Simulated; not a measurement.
# Direct or indirect: SnO2 sheet (P-3m1)

```
CELL_PARAMETERS angstrom
3.22704 0.00000 0.00000
-1.61352 2.79470 0.00000
0.00000 0.00000 17.02000
ATOMIC_POSITIONS crystal
Sn 0.00000 0.00000 0.50000
O 0.66667 0.33333 0.55945
O 0.33333 0.66667 0.44055
```

Method: PBE, independent particles, without spin-orbit coupling, line width 0.05 eV (Gaussian). The band structure gives a fundamental gap of 2.62 eV. The spectrum of vertical transitions near the edge:

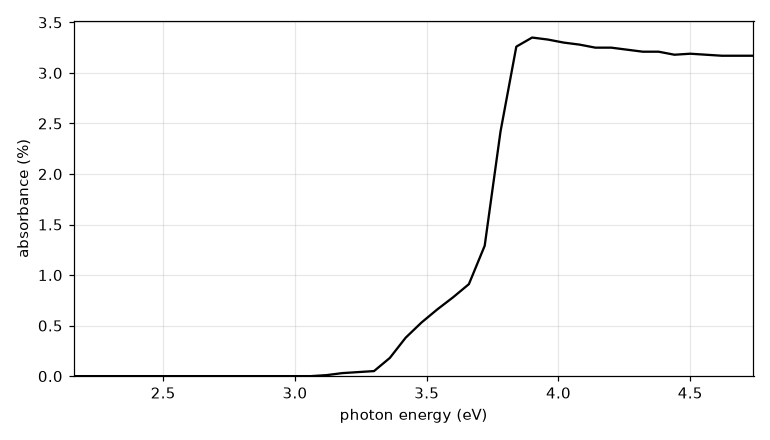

Is the gap direct or indirect, and about where do vertical transitions set in?

Indirect, by the band path, whose least direct gap is 3.16 eV. The curves fit this: they stay near zero above 2.62 eV and rise only from about 3.2 eV, though a forbidden direct transition would look alike. Lines are broadened by 0.05 eV, which spreads the edge, and phonons, which would give weak absorption from the fundamental gap up, are left out. Along the first axis the transitions at the gap are weak, so the curve there climbs slowly.

Note: cells built here by substitution need not match a known phase.

Run times and hardware (PBE, SnO2, 3 atoms, cutoff 420 eV), all on 4 threads of AMD EPYC 7B13 (Zen 3), shared host:

| run | k-mesh | dense mesh | wall time |
| --- | --- | --- | --- |
| cell relaxation | 10×10×1 | – | 8.8 s |
| SCF and bands | 9×9×1 | – | 1.7 s |
| SCF and optical response | 9×9×1 | 18×18×1 | 10 s |

[Logs are printed without paths, hosts, clocks, repeated set-up lines and the standing remarks that a program may print on its own settings, such as how far it seeks lower states.]
